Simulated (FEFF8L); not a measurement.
# Fine structure above the Cu K edge of CuAu₃

CuAu₃, cubic, space group Pm3̄m (No. 221), with a = 3.980 Å. The EXAFS of the Cu atoms was computed with FEFF from the structure: scattering paths within 5.8 Å, amplitude factor 1. Left: the oscillations, weighted by k². Right: the size of their Fourier transform over k from 3 to 14.5 1/Å. Ticks at the foot mark the neighbours' distances.

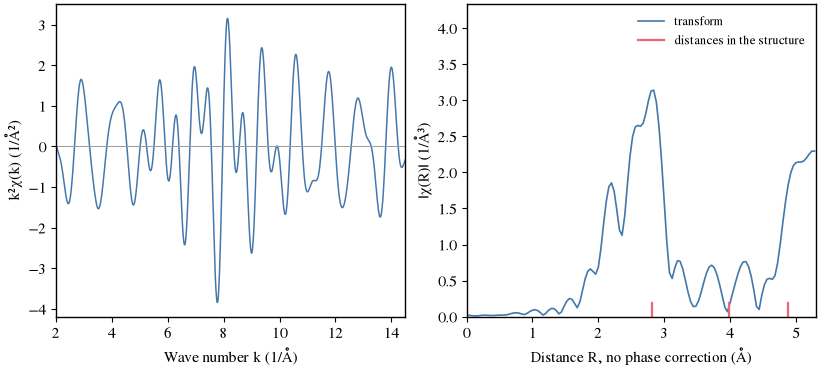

The nearest neighbours are 12 Au at 2.81 Å, six Cu at 3.98 Å and 24 Au at 4.87 Å. The transform's peaks needn't stand at these distances: no phase correction is made, shells interfere, scattering over several neighbours adds peaks of its own, and a heavy neighbour alone can give two peaks. The highest peak lies at 2.82 Å. The damping is that of 77 K in a Debye model with an assumed Debye temperature of 200 K. As all pairs share one Debye temperature, stiff bonds come out too soft and soft ones too stiff.

Cost of the run (FEFF8L, EXAFS paths, CuAu3, core hole full): 18 s of wall time on 1 thread of Arm Neoverse N1, shared host.
